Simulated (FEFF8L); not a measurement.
# EXAFS of WO₃ at the W L₃ edge

WO₃ in the hexagonal space group P6/mmm; a = 7.298 Å and c = 3.899 Å. The EXAFS of the W atoms was computed with FEFF from the structure: scattering paths within 5 Å, amplitude factor 1. Left: the oscillations, weighted by k². Right: the size of their Fourier transform over k from 3 to 14.5 1/Å. Ticks at the foot mark the neighbours' distances.

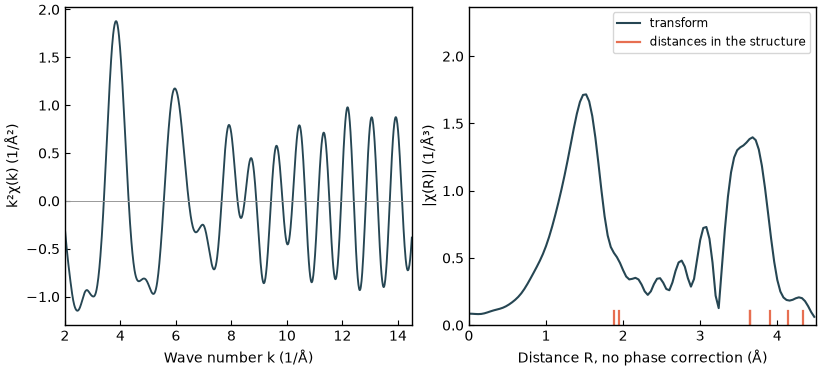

The transform's highest peak stands at 1.50 Å, 0.40 Å short of the nearest shell (four O at 1.89 Å and two O at 1.95 Å): without a phase correction peaks appear at too small a distance. Farther out follow two O at 3.64 Å, four W at 3.65 Å and two W at 3.90 Å. The curves are for 77 K; the thermal damping follows a Debye model with 360 K, an assumed value. One Debye temperature serves for all pairs, so stiff bonds are damped too much and soft ones too little.

Cost of the run (FEFF8L, EXAFS paths, WO3, core hole full): 5.2 s of wall time on 1 thread of Arm Neoverse V2, shared host.
